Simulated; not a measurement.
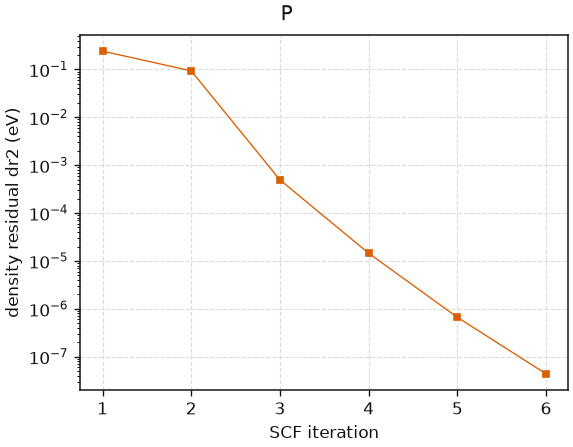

The plot shows the SCF iterations of a calculation: density residual dr2.

P (2 atoms in the cell), run with an electronic-structure code.

```
crystal:
  lattice:
    - [1.7138507813, 0.9894922099, 2.6853944205]
    - [-1.7138507813, 0.9894922099, 2.6853944205]
    - [0.0, -1.9789844198, 2.6853944205]
  atoms:
    - { symbol: P, position: [0.2336660455, 0.2336660455, 0.2336660455] }
    - { symbol: P, position: [0.7663339545, 0.7663339545, 0.7663339545] }
basis:
  ecutwfc: 420
kpoints:
  mp_grid: { grid: [24, 24, 24] }
hamiltonian:
  xc: pbe
  dispersion: d3bj
  hubbard: { sites: [{ species: P, l: p, u_eff: -5.0 }] }
scf:
  occupations: { method: gaussian, width: 0.15 }
  max_iter: 100
output:
  forces: true
  eigenvalues: true
  stress: true
```

Command:
```bash
dft run input.yaml --threads 2 --pin off --max-ram 5120MiB --backend cpu --events-out ev --progress --plain --runs-dir out
```

### How did this run end?

Converged, in 6 iterations. The residual falls at every step.

### Is anything amiss with this input?

The input holds a fault (an enormous or negative U). The SCF closed all the same, which doesn't make the results meaningful for the real system.

The run behind this (2 atoms in its input) took 71 s (wall time) on 2 threads of Intel Xeon at 2.5 GHz (Skylake/Cascade Lake), with a peak memory of 0.7 GiB. The host was shared, and the program was a development build.
